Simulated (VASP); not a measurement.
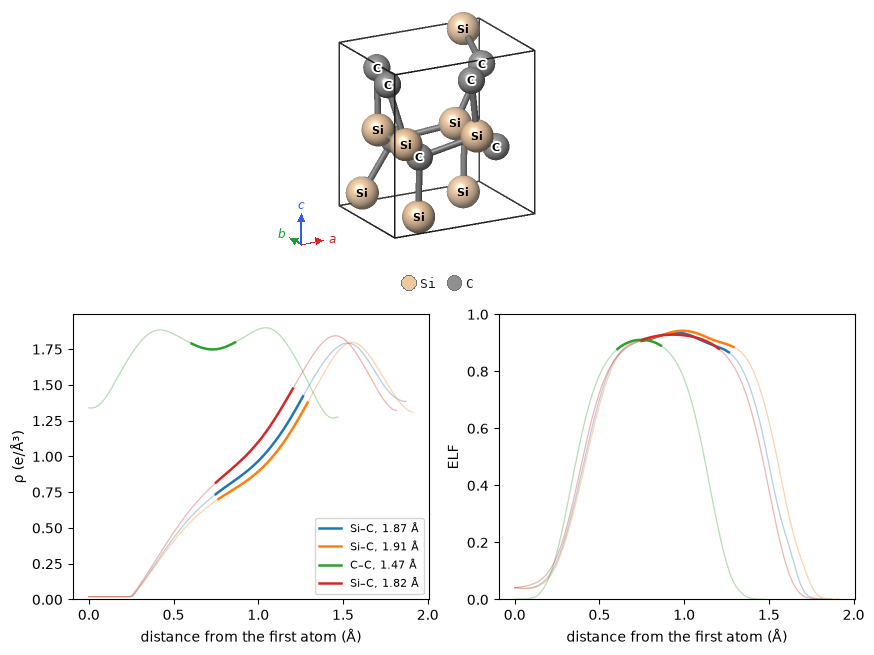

*Si7C8 (cell with a defect). Valence pseudo-density and ELF along straight lines between neighbouring atoms. Thin, pale parts lie inside the atomic spheres. The structure is drawn too.*

Not relaxed (largest force 0.9 eV/Å); computed pressure about −3 GPa in this cell.

Theory: VASP, VASP Kohn-Sham DFT of a periodic cell, PBE, VASP PAW PBE potentials, recommended.

The density is the valence pseudo-density of a PAW calculation; it isn't the true density close to the nuclei.

> Compare the contacts.

Si–C (1.87 Å): ρ at the midpoint is about 0.9 e/Å³; the ELF peaks at about 0.95 between the atoms (a covalent bond).
Si–C (1.91 Å): the density is about 0.85 e/Å³ at the midpoint; the ELF peaks at about 0.95 between the atoms, as expected for a shared electron pair.
C–C (1.47 Å): the density is about 1.7 e/Å³ at the midpoint; the ELF peaks at about 0.90 between the atoms: a shared electron pair.
Si–C (1.82 Å): ρ is about 0.98 e/Å³ halfway; the ELF peaks at about 0.95 between the atoms: localised, covalent bonding.

Cost: the PBE single point behind this (15 atoms in its input) took 2.9 min (wall time) on one MPI rank of Intel Xeon Platinum 8259CL (Skylake/Cascade Lake). The command was `mpirun -np 1 vasp_std > vasp.out`. The host was shared, so the time is rough.
